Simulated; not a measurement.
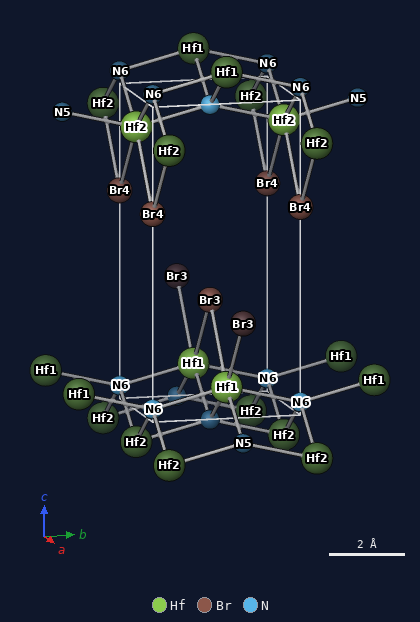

*The input geometry (ball-and-stick view of the cell of the calculation, seen slightly off an axis; neighbours outside the cell are drawn fainter; atoms are numbered from 1 in the order of the input).*

Near neighbours in the crystal (not all of them lie inside the picture): Hf has 2 Br at 2.73 Å and 4 N at 2.12 to 2.16 Å; Br has 2 Hf at 2.73 Å; N has 4 Hf at 2.12 to 2.16 Å.

## Single-point calculation of HfBrN

The run: single-point calculation of HfBrN (Pmmn, 6 atoms in the cell). Method and program: DFT PBEsol, scalar-relativistic, plane waves, PAW, no spin polarisation.

The structure derives from an entry of the Crystallography Open Database. Figures and captions count atoms from 1; the log counts them from 0 in places.

Input
```yaml
crystal:
  lattice:
    - [3.5609, 0.0, 0.0]
    - [0.0, 4.1165, 0.0]
    - [0.0, 0.0, 8.644]
  atoms:
    - { symbol: Hf, position: [0.0, 0.5, 0.1] }
    - { symbol: Hf, position: [0.5, 0.0, 0.9] }
    - { symbol: Br, position: [0.5, 0.5, 0.3393] }
    - { symbol: Br, position: [0.0, 0.0, 0.6607] }
    - { symbol: "N", position: [0.5, 0.5, 0.959] }
    - { symbol: "N", position: [0.0, 0.0, 0.041] }
basis:
  ecutwfc: 420
  fft_grid_basis: typed
kpoints:
  mp_grid: { grid: [8, 6, 4] }
hamiltonian:
  xc: pbesol
  pseudopotentials: { kind: paw }
scf:
  occupations: { method: gaussian, width: 0.05 }
output:
  forces: true
  stress: true
  eigenvalues: true
  bader: true
  write_density: true
  volumetric_format: npy
```

Launch command:
```bash
dft run input.yaml --threads 2 --pin off --max-ram 4096MiB --backend cpu --events-out ev --progress --plain --runs-dir out
```

Log
```
Engine: dft, aarch64-unknown-linux-gnu
Pseudopotentials: kind: paw
Pseudopotential: Hf, paw, valence charge 26, recommended cutoff 420 eV (normal), Hf.paw
Pseudopotential: Br, paw, valence charge 7, recommended cutoff 420 eV (normal), Br.paw
Pseudopotential: N, paw, valence charge 5, recommended cutoff 420 eV (normal), N.paw
Functional definition: PBEsol
  exchange = pbesol_x
  correlation = pbesol_c
Crystal: 6 atoms, lattice volume = 126.708 Å³
Basis set: ecut = 420 eV, 2439 PW (Γ), exchange–correlation on 48×60×120 points (8 copies of the dense FFT grid, shifted against one another)
Bands: 46, of which v1, the nominal top of the filled ones, is band 38 counted from 1 (37 counted from 0)
Symmetry: 8 space group operations
Space group: Pmmn (ITA 59), of the structure as read, at distance tolerance 5.0e-5 Å
k-points: 60 of 192
Non-local potential: Hf, projectors of the file, l = 0: 3, l = 1: 2, l = 2: 2, l = 3: 3
Non-local potential: Br, projectors of the file, l = 0: 2, l = 1: 2, l = 2: 2
Non-local potential: N, projectors of the file, l = 0: 2, l = 1: 2, l = 2: 1
PAW form: soft (Blöchl's): semilocal exchange-correlation on the pseudo side does not see the compensation charge
PAW frozen core: Hf, regenerated for the run's functional, and the local potential with it (the file was generated under x = pbe(κ = 0.804, μ = 0.2195149727645171), c = pbe(β = 0.06672455060314922))
PAW frozen core: Br, regenerated for the run's functional, and the local potential with it (the file was generated under x = pbe(κ = 0.804, μ = 0.2195149727645171), c = pbe(β = 0.06672455060314922))
PAW frozen core: N, regenerated for the run's functional, and the local potential with it (the file was generated under x = pbe(κ = 0.804, μ = 0.2195149727645171), c = pbe(β = 0.06672455060314922))
PAW one-centre angular grid: Hf, 590 points (default); XC on 64 Gauss nodes
PAW one-centre angular grid: Br, 110 points (default); XC on 64 Gauss nodes
PAW one-centre angular grid: N, 110 points (default); XC on 64 Gauss nodes
Initial density: superposition of atomic densities (neutral atoms: chi_scale 0, normalization atom), corrected by the library's trained network
Initial wavefunctions: pseudopotential atomic-orbital guess
Functional: x = pbesol(κ = 0.804, μ = 0.12345679012345678), c = pbesol(β = 0.046)
SCF iter   1: F=—  HF=-37436.241727 eV  |F-HF|=—  |Δ(HF+E_count)|=         —  Δρ=8.69e-3  dr2=1.07e-1  ethr=1.77e-3  ⟨swp⟩=6.3  Hψ=10523  notcnv=0  defer=1
preconditioner: auto → Resta (q_TF=auto, 2.505 Å⁻¹)  ε∞=5.1  [insulator: Δε(μ)=1.811 eV  Ē_g=12.646 eV  σ=0.050 eV  W_gap=1.00  n_scr=38 (ndim 8)  ℏωp=25.6 eV  f_vac=0.163  D(μ)=0.00/eV (n_scr^D=0)  ε∞_Penn≈5.1]
SCF iter   2: F=—  HF=-37436.217721 eV  |F-HF|=—  |Δ(HF+E_count)|=   2.40e-2  Δρ=2.06e-3  dr2=6.28e-3  ethr=1.40e-4  ⟨swp⟩=2.2  Hψ=5282  notcnv=0  defer=122
SCF iter   3: F=—  HF=-37436.217132 eV  |F-HF|=—  |Δ(HF+E_count)|=   5.89e-4  Δρ=9.60e-4  dr2=1.34e-3  ethr=8.27e-6  ⟨swp⟩=2.4  Hψ=4341  notcnv=0  defer=64
automatic band count: iteration 3 solves 45 bands in place of 46: the levels show a gap, and the empty bands left out lie too high to hold charge; the band table lists the bands solved (type scf.n_extra_bands for more)
SCF iter   4: F=—  HF=-37436.217320 eV  |F-HF|=—  |Δ(HF+E_count)|=   1.89e-4  Δρ=4.13e-4  dr2=1.96e-4  ethr=1.77e-6  ⟨swp⟩=2.0  Hψ=4244  notcnv=0  defer=64
SCF iter   5: F=—  HF=-37436.217279 eV  |F-HF|=—  |Δ(HF+E_count)|=   4.13e-5  Δρ=1.43e-4  dr2=2.53e-5  ethr=2.58e-7  ⟨swp⟩=2.0  Hψ=4769  notcnv=0  defer=64
SCF iter   6: F=—  HF=-37436.217313 eV  |F-HF|=—  |Δ(HF+E_count)|=   3.35e-5  Δρ=4.11e-5  dr2=2.93e-6  ethr=3.33e-8  ⟨swp⟩=3.0  Hψ=5106  notcnv=0  defer=64
SCF iter   7: F=—  HF=-37436.217315 eV  |F-HF|=—  |Δ(HF+E_count)|=   2.51e-6  Δρ=1.75e-5  dr2=4.13e-7  ethr=3.85e-9  ⟨swp⟩=2.0  Hψ=4911  notcnv=0  defer=64
SCF iter   8: F=-37436.217315 eV  HF=-37436.217315 eV  |F-HF|=2.18e-8  |Δ(HF+E_count)|=   1.26e-7  Δρ=3.00e-6  dr2=1.95e-8  ethr=1.32e-10  ⟨swp⟩=10.0  Hψ=12335  notcnv=0
SCF 1 converged in 8 iterations: F = -37436.217315 eV  dr2 = 1.95e-8
  greatest PAW one-centre occupation: 0.998 electrons in one spin orbital (limit 2), on the Hf atom at site 1 (counted from 0), in its partial waves of l = 3
SCF converged after 8 iterations
Free energy (F): -37436.217315 eV
Harris-Foulkes:  -37436.217315 eV  (|F-HF|=2.18e-8)
Internal energy: -37436.217315 eV  (E = F + TS)
E sigma→0 (E₀):  -37436.217315 eV
Fermi energy:    9.584946 eV
--- Per-component energies (eV) ---
  E_band       = -448.767200
  E_kinetic    = 1369.672616
  E_local      = -21898.510601  (includes V_loc(G=0)·N_el)
  E_nonlocal   = -2242.458734
  E_hartree    = 10216.423086
  E_xc         = -1236.606910
  E_vxc        = -890.491498  (∫ρ·V_xc dr)
  E_paw        = -18264.342296  (= ΣΔE_a)
  E_vpaw       = 2780.165584  (= ΣTr[D̂ρ^β])
  E_aug_tail   = 0.000181  (compensation charges beyond the density's cutoff)
  E_ewald      = -5383.137578
  E_core_change = 2.742921  (= ΣΔE_core)
  E_smearing   = -0.000000  (= −TS)
  E_closure    = -0.000000  (closes the sum)
  Σ components = -37436.217315   (vs F -37436.217315, Δ=0.00e0)
--- Forces (eV/Å), atoms counted from 1 ---
  atom   1  Hf     0.00000000     0.00000000    -0.34699455
  atom   2  Hf     0.00000000     0.00000000     0.34699455
  atom   3  Br     0.00000000     0.00000000    -0.17973714
  atom   4  Br     0.00000000     0.00000000     0.17973714
  atom   5  N      0.00000000     0.00000000     0.50769210
  atom   6  N      0.00000000     0.00000000    -0.50769210
  max |Σ_I F_I| component: 0.00e0 eV/Å
--- Stress (GPa, compression-positive) ---
       -3.081351       0.000000       0.000000
        0.000000      -0.775711       0.000000
        0.000000       0.000000      -1.993557
  P = ⅓ Tr σ = -1.9502 GPa (-19.502 kbar)
--- Band table (eV; the first three rows and the last of 60) ---
  k-point 0: bands = ["-52.8378", "-52.8002", "-21.7641", "-21.6672", "-21.5720", "-21.5362", "-21.3674", "-21.3638", "-6.3355", "-5.8571", "-5.3044", "-4.6925", "-2.7738", "-2.7643", "-2.7542", "-2.7526", "-2.7514", "-2.7374", "-2.7287", "-2.7265", "-2.7093", "-2.7054", "-2.6955", "-2.6953", "-2.6882", "-2.5435", "3.8125", "4.5524", "4.8571", "4.9177", "6.0970", "6.2012", "6.5612", "6.8831", "6.9266", "7.0685", "7.9595", "8.5890", "10.5825", "11.4800", "11.8784", "12.8819", "12.9250", "13.5203", "13.7094"]
  k-point 1: bands = ["-52.8378", "-52.8002", "-21.7641", "-21.6672", "-21.5720", "-21.5362", "-21.3674", "-21.3638", "-6.2867", "-5.9510", "-5.2560", "-4.6939", "-2.7738", "-2.7643", "-2.7542", "-2.7526", "-2.7515", "-2.7374", "-2.7287", "-2.7261", "-2.7093", "-2.7043", "-2.6955", "-2.6953", "-2.6882", "-2.5445", "3.6812", "4.7982", "4.8578", "4.9229", "6.0880", "6.1556", "6.5218", "6.7527", "6.9329", "7.1709", "7.8913", "8.5819", "10.5826", "11.4438", "11.9187", "12.7939", "13.3174", "13.5198", "13.7983"]
  k-point 2: bands = ["-52.8378", "-52.8002", "-21.7641", "-21.6672", "-21.5720", "-21.5363", "-21.3674", "-21.3638", "-6.1921", "-6.0830", "-5.2153", "-4.6954", "-2.7739", "-2.7643", "-2.7542", "-2.7526", "-2.7516", "-2.7374", "-2.7288", "-2.7259", "-2.7093", "-2.7032", "-2.6955", "-2.6953", "-2.6882", "-2.5456", "3.5872", "4.8584", "4.9281", "5.0378", "6.0736", "6.1151", "6.4901", "6.5559", "6.9753", "7.2886", "7.8025", "8.5743", "10.5827", "11.4330", "11.9288", "12.7193", "13.5193", "13.8734", "14.1286"]
  k-point 59: bands = ["-52.8135", "-52.8135", "-21.8453", "-21.8453", "-21.6111", "-21.6111", "-21.3960", "-21.3960", "-5.5632", "-5.5632", "-4.0188", "-4.0188", "-2.7781", "-2.7781", "-2.7615", "-2.7615", "-2.7454", "-2.7454", "-2.7391", "-2.7391", "-2.7208", "-2.7208", "-2.6895", "-2.6895", "-2.5068", "-2.5068", "3.1951", "3.1951", "4.7400", "4.7400", "5.6749", "5.6749", "5.7991", "5.7991", "6.6427", "6.6427", "6.7802", "6.7802", "12.1692", "12.1692", "12.1737", "12.1737", "13.5424", "13.5424", "14.3892"]
--- Bader charges: 6 sites ---
  site symbol  charge [e]  shift [e]
     0     Hf      2.2794     0.0035
     1     Hf      2.2793     0.0035
     2     Br     -0.6132     0.0002
     3     Br     -0.6132     0.0002
     4      N     -1.6661     0.0037
     5      N     -1.6661     0.0037
  estimated error of the sums over rays = 6.8e-4 e
```

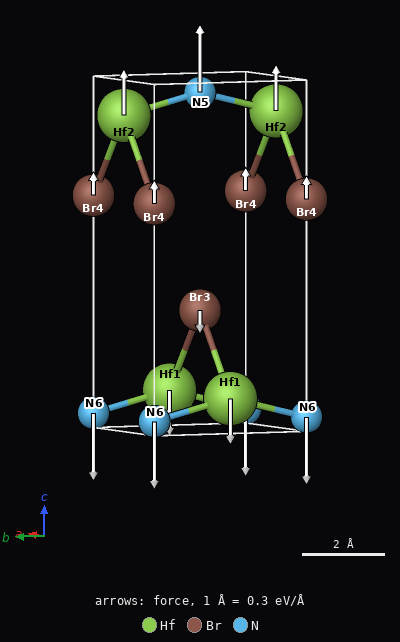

*Forces on the atoms as white arrows (ball-and-stick view of the cell of the calculation, seen at an oblique angle; atoms are numbered from 1 in the order of the input).*

The largest act on N5, N6 (0.51 eV/Å); Hf1, Hf2 (0.35 eV/Å); Br3, Br4 (0.18 eV/Å). The geometry is not a stationary point of this energy.

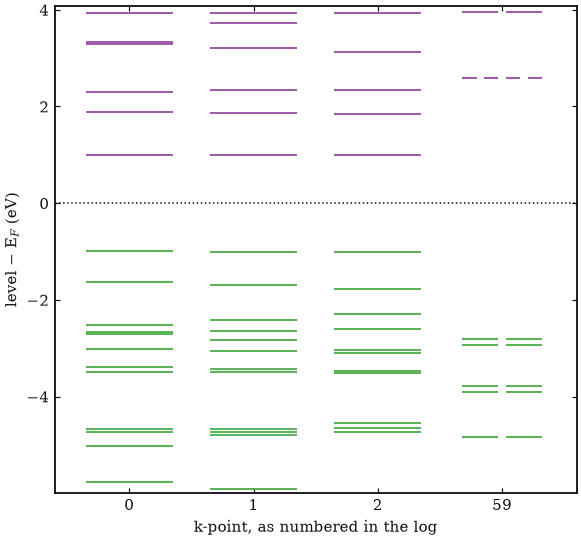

*Kohn–Sham levels near the Fermi level (dotted) at the few k-points that the log prints; levels within 0.02 eV of each other stand side by side.*

Among these points the highest filled and lowest empty levels are 1.99 eV apart, which is the gap on the mesh.

Key numbers

```json
{"quantity": "outcome", "value": "converged"}
{"quantity": "space group (tolerance 0.01 Å)", "value": "Pmmn (59)"}
{"quantity": "electrons treated", "value": "76"}
{"quantity": "free energy", "value": "−37436.2173 eV"}
{"quantity": "Fermi energy", "value": "9.585 eV"}
{"quantity": "gap on the k-point mesh", "value": "1.99 eV"}
{"quantity": "pressure", "value": "−1.95 GPa"}
{"quantity": "largest force (length of the vector)", "value": "0.508 eV/Å"}
{"quantity": "hardware", "value": "2 threads of Arm Neoverse N1, 98 GiB of memory available, shared host"}
{"quantity": "wall time", "value": "56 s (CPU time 1.8 min)"}
{"quantity": "peak memory", "value": "0.55 GiB"}
```

Notes

Spin–orbit coupling is left out, which matters for Hf.
